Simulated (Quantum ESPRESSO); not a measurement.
# Magnetic state of Mn3ZnC from several starts

Aim: find out which collinear order of Mn3ZnC costs least.

Method: PBE; plane waves with GBRV 1.5 PBE potentials, no spin-orbit coupling, in Quantum ESPRESSO 7.5.

### 1. Set-up

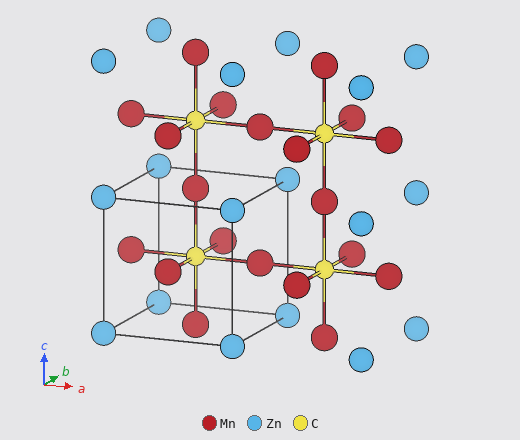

Start, viewed slightly off an axis; manganese red, zinc blue, carbon yellow. 2×1×2 cells are drawn. Some periodic images of atoms are drawn too.

The cell comes from Materials Project 2023-11-01, a database of computed structures, and need not be the stable phase.

### 2. Run 1 (ferro +++)

The signs are those of the starting moments on the seeded atoms, the atoms that are given a moment.

Input file pw.in:

```
&CONTROL
  calculation = 'scf'
  prefix = 'pwscf'
  outdir = './tmp'
  pseudo_dir = './pseudo'
  disk_io = 'nowf'
  tprnfor = .true.
  tstress = .true.
/
&SYSTEM
  ibrav = 0
  celldm(1) = 8
  nat = 5
  ntyp = 3
  ecutwfc = 40
  ecutrho = 280
  nbnd = 50
  occupations = 'smearing'
  smearing = 'fd'
  degauss = 0.00734986
  nspin = 2
  starting_magnetization(1) = 0.2333
  starting_magnetization(2) = 0
  starting_magnetization(3) = 0
/
&ELECTRONS
  conv_thr = 1d-08
  electron_maxstep = 150
  mixing_beta = 0.3
/
ATOMIC_SPECIES
Mn     54.9380 mn_pbe_v1.5.uspp.F.UPF
Zn     65.3800 zn_pbe_v1.uspp.F.UPF
C      12.0110 c_pbe_v1.2.uspp.F.UPF
CELL_PARAMETERS alat
   0.9154629394817    0.0000000000000    0.0000000000000
   0.0000000000000    0.9154629394817    0.0000000000000
   0.0000000000000    0.0000000000000    0.9154629394817
ATOMIC_POSITIONS crystal
Mn      0.0000000000    0.5000000000    0.5000000000
Mn      0.5000000000    0.5000000000    0.0000000000
Mn      0.5000000000    0.0000000000    0.5000000000
Zn      0.0000000000    0.0000000000    0.0000000000
C       0.5000000000    0.5000000000    0.5000000000
K_POINTS automatic
8 8 8 0 0 0
```

Started as:

```sh
OMP_NUM_THREADS=1 mpirun -n 2 pw.x -nk 2 -in pw.in > pw.out
```

Output:

```text
Program PWSCF v.7.5 starts

     Message from routine setup:
     using ibrav=0 with symmetry is DISCOURAGED, use correct ibrav instead

     K-points division:     npool     =       2
     Subspace diagonalization in iterative solution of the eigenvalue problem:

     G-vector sticks info
     --------------------
     sticks:   dense  smooth     PW     G-vecs:    dense   smooth      PW
     Sum        1201     673    213                31103    13397    2325

     Using Slab Decomposition

     bravais-lattice index     =            0
     lattice parameter (alat)  =       8.0000  a.u.
     unit-cell volume          =     392.8188 (a.u.)^3
     number of atoms/cell      =            5
     number of atomic types    =            3
     number of electrons       =        69.00
     number of Kohn-Sham states=           50
     kinetic-energy cutoff     =      40.0000  Ry
     charge density cutoff     =     280.0000  Ry
     scf convergence threshold =      1.0E-08
     mixing beta               =       0.3000
     number of iterations used =            8  plain     mixing
     Exchange-correlation= SLA  PW   PBE  PBE
                           (   1   4   3   4   0   0   0)

     celldm(1)=   8.000000  celldm(2)=   0.000000  celldm(3)=   0.000000
     celldm(4)=   0.000000  celldm(5)=   0.000000  celldm(6)=   0.000000

     crystal axes: (cart. coord. in units of alat)
               a(1) = (   0.915463   0.000000   0.000000 )
               a(2) = (   0.000000   0.915463   0.000000 )
               a(3) = (   0.000000   0.000000   0.915463 )

     reciprocal axes: (cart. coord. in units 2 pi/alat)
               b(1) = (  1.092344  0.000000  0.000000 )
               b(2) = (  0.000000  1.092344  0.000000 )
               b(3) = (  0.000000  0.000000  1.092344 )

     PseudoPot. # 1 for Mn read from file:
     mn_pbe_v1.5.uspp.F.UPF
     Pseudo is Ultrasoft + core correction, Zval = 15.0
     Generated by new atomic code, or converted to UPF format
     Using radial grid of  859 points,  6 beta functions with:
                l(1) =   0
                l(2) =   0
                l(3) =   1
                l(4) =   1
                l(5) =   2
                l(6) =   2
     Q(r) pseudized with  8 coefficients,  rinner =    0.950   0.950   0.950
                                                       0.950   0.950

     PseudoPot. # 2 for Zn read from file:
     zn_pbe_v1.uspp.F.UPF
     Pseudo is Ultrasoft, Zval = 20.0
     Generated by new atomic code, or converted to UPF format
     Using radial grid of  943 points,  6 beta functions with:
                l(1) =   0
                l(2) =   0
                l(3) =   1
                l(4) =   1
                l(5) =   2
                l(6) =   2
     Q(r) pseudized with  8 coefficients,  rinner =    1.100   1.100   1.100
                                                       1.100   1.100

     PseudoPot. # 3 for C  read from file:
     c_pbe_v1.2.uspp.F.UPF
     Pseudo is Ultrasoft + core correction, Zval =  4.0
     Generated by new atomic code, or converted to UPF format
     Using radial grid of  721 points,  4 beta functions with:
                l(1) =   0
                l(2) =   0
                l(3) =   1
                l(4) =   1
     Q(r) pseudized with  8 coefficients,  rinner =    1.100   1.100   1.100

     atomic species   valence    mass     pseudopotential
     Mn               15.00    54.93800     Mn( 1.00)
     Zn               20.00    65.38000     Zn( 1.00)
     C                 4.00    12.01100     C ( 1.00)

     Starting magnetic structure
     atomic species   magnetization
     Mn              0.233
     Zn              0.000
     C               0.000

     48 Sym. Ops., with inversion, found

   Cartesian axes

     site n.     atom                  positions (alat units)
         1        Mn     tau(   1) = (   0.0000000   0.4577315   0.4577315  )
         2        Mn     tau(   2) = (   0.4577315   0.4577315   0.0000000  )
         3        Mn     tau(   3) = (   0.4577315   0.0000000   0.4577315  )
         4        Zn     tau(   4) = (   0.0000000   0.0000000   0.0000000  )
         5        C      tau(   5) = (   0.4577315   0.4577315   0.4577315  )

     number of k points=    35  Fermi-Dirac smearing, width (Ry)=  0.0073
                       cart. coord. in units 2pi/alat
        k(    1) = (   0.0000000   0.0000000   0.0000000), wk =   0.0019531
        k(    2) = (   0.0000000   0.0000000   0.1365429), wk =   0.0117188
        k(    3) = (   0.0000000   0.0000000   0.2730859), wk =   0.0117188
        k(    4) = (   0.0000000   0.0000000   0.4096288), wk =   0.0117188
        k(    5) = (   0.0000000   0.0000000  -0.5461718), wk =   0.0058594
        [... 30 further k-points ...]

     Dense  grid:    31103 G-vectors     FFT dimensions: (  40,  40,  40)

     Smooth grid:    13397 G-vectors     FFT dimensions: (  30,  30,  30)

     Check: negative core charge=   -0.000057
     Generating pointlists ...
     new r_m :   0.1888 (alat units)  1.5105 (a.u.) for type    1
     new r_m :   0.2670 (alat units)  2.1362 (a.u.) for type    2
     new r_m :   0.1888 (alat units)  1.5105 (a.u.) for type    3

     Initial potential from superposition of free atoms

     starting charge      67.4996, renormalised to      69.0000
     Starting wfcs are   56 randomized atomic wfcs

     Self-consistent Calculation

     iteration #  1     ecut=    40.00 Ry     beta= 0.30
     Davidson diagonalization with overlap
     ethr =  1.00E-02,  avg # of iterations =  2.9

     total energy              =   -1096.11388341 Ry
     estimated scf accuracy    <      25.39321576 Ry

     total magnetization       =     7.38 Bohr mag/cell
     absolute magnetization    =     7.66 Bohr mag/cell

     iteration #  2     ecut=    40.00 Ry     beta= 0.30
     Davidson diagonalization with overlap
     ethr =  1.00E-02,  avg # of iterations =  2.4

     total energy              =   -1106.24018161 Ry
     estimated scf accuracy    <      13.50712486 Ry

     total magnetization       =     6.07 Bohr mag/cell
     absolute magnetization    =     6.46 Bohr mag/cell

     iteration #  3     ecut=    40.00 Ry     beta= 0.30
     Davidson diagonalization with overlap
     ethr =  1.00E-02,  avg # of iterations =  2.0

     total energy              =   -1106.77556519 Ry
     estimated scf accuracy    <       2.20851314 Ry

     total magnetization       =     7.54 Bohr mag/cell
     absolute magnetization    =     8.27 Bohr mag/cell

     [... further iterations left out ...]

     iteration # 13     ecut=    40.00 Ry     beta= 0.30
     Davidson diagonalization with overlap
     ethr =  6.43E-09,  avg # of iterations =  1.4

     total energy              =   -1106.68388038 Ry
     estimated scf accuracy    <       0.00000369 Ry

     total magnetization       =     6.93 Bohr mag/cell
     absolute magnetization    =     7.75 Bohr mag/cell

     iteration # 14     ecut=    40.00 Ry     beta= 0.30
     Davidson diagonalization with overlap
     ethr =  5.35E-09,  avg # of iterations =  2.0

     total energy              =   -1106.68388183 Ry
     estimated scf accuracy    <       0.00000020 Ry

     total magnetization       =     6.93 Bohr mag/cell
     absolute magnetization    =     7.75 Bohr mag/cell

     iteration # 15     ecut=    40.00 Ry     beta= 0.30
     Davidson diagonalization with overlap
     ethr =  2.89E-10,  avg # of iterations =  2.0

     total energy              =   -1106.68388192 Ry
     estimated scf accuracy    <       0.00000001 Ry

     total magnetization       =     6.92 Bohr mag/cell
     absolute magnetization    =     7.74 Bohr mag/cell

     iteration # 16     ecut=    40.00 Ry     beta= 0.30
     Davidson diagonalization with overlap
     ethr =  1.81E-11,  avg # of iterations =  2.0

     Magnetic moment per site  (integrated on atomic sphere of radius R)
     atom   1 (R=0.189)  charge= 11.9819  magn=  2.0963
     atom   2 (R=0.189)  charge= 11.9819  magn=  2.0963
     atom   3 (R=0.189)  charge= 11.9819  magn=  2.0963
     atom   4 (R=0.267)  charge= 18.9116  magn= -0.0801
     atom   5 (R=0.189)  charge=  3.0685  magn= -0.1809

     End of self-consistent calculation

     [... lines left out ...]
     the Fermi energy is    15.7930 ev

!    total energy              =   -1106.68388195 Ry
     estimated scf accuracy    <          1.3E-09 Ry
     smearing contrib. (-TS)   =      -0.00808337 Ry
     internal energy E=F+TS    =   -1106.67579858 Ry

     The total energy is F=E-TS. E is the sum of the following terms:
     one-electron contribution =    -639.86426822 Ry
     hartree contribution      =     354.27802713 Ry
     xc contribution           =    -125.63817167 Ry
     ewald contribution        =    -695.45138583 Ry

     total magnetization       =     6.93 Bohr mag/cell
     absolute magnetization    =     7.75 Bohr mag/cell

     convergence has been achieved in  16 iterations

     Forces acting on atoms (cartesian axes, Ry/au):

     atom    1 type  1   force =     0.00000000    0.00000000    0.00000000
     atom    2 type  1   force =     0.00000000    0.00000000    0.00000000
     atom    3 type  1   force =     0.00000000    0.00000000    0.00000000
     atom    4 type  2   force =     0.00000000    0.00000000    0.00000000
     atom    5 type  3   force =     0.00000000    0.00000000    0.00000000

     Total force =     0.000000     Total SCF correction =     0.000000

     Computing stress (Cartesian axis) and pressure

          total   stress  (Ry/bohr**3)                   (kbar)     P=      -14.22
  -0.00009668   0.00000000   0.00000000          -14.22        0.00        0.00
   0.00000000  -0.00009668   0.00000000            0.00      -14.22        0.00
   0.00000000   0.00000000  -0.00009668            0.00        0.00      -14.22

=------------------------------------------------------------------------------=
   JOB DONE.
=------------------------------------------------------------------------------=
```

The job ended after 79 s (2 MPI ranks of Arm Neoverse V1, shared host; peak memory 0.33 GiB; 2.6 min of CPU time).

Spin moment in the atom's sphere by atom:

```
atom  spin moment in the atom's sphere (μB)
 Mn1                                   2.10
 Mn2                                   2.10
 Mn3                                   2.10
 Zn4                                  -0.08
  C5                                  -0.18
```

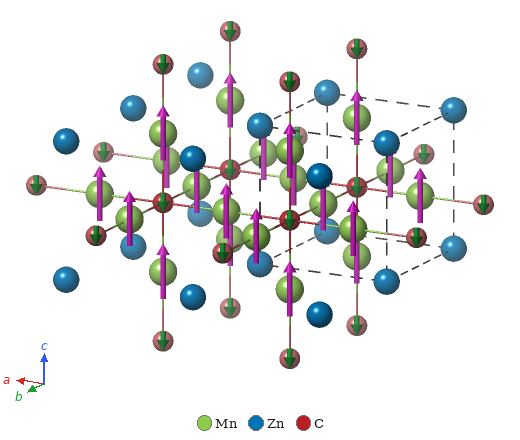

Spin moment in the atom's sphere as arrows, the longest 2.10 μB. Up and down stand for the sign. Arrows give size and sign along the axis of quantisation, drawn up and down the page. Each arrow also spans its atom, so small moments look longer than they are. The two directions have two colours. 2×2×1 cells are drawn. Some periodic images of atoms are drawn too.

This step gave:

| Property | Result |
| --- | --- |
| smearing term TS | 0.1100 eV |
| pressure | -1.422 GPa |
| magnetization | 6.925 μB |
| absolute magnetization | 7.745 μB |
| final state | ferromagnetic |

[end of part 1 of 3]

[Logs and program files are shortened in this print: banners, set-up blocks, solver, clock and traceback lines can be left out without a mark of their own.]

[Logs are printed without paths, hosts, clocks, repeated set-up lines and the standing remarks that a program may print on its own settings, such as how far it seeks lower states.]

[Hosts, paths, dates, database ids (printed as entryN), source tags and the programs' standing remarks are cut or masked in the printed files.]

[Where a cell is said to come from a database of computed structures, the database is the Materials Project.]
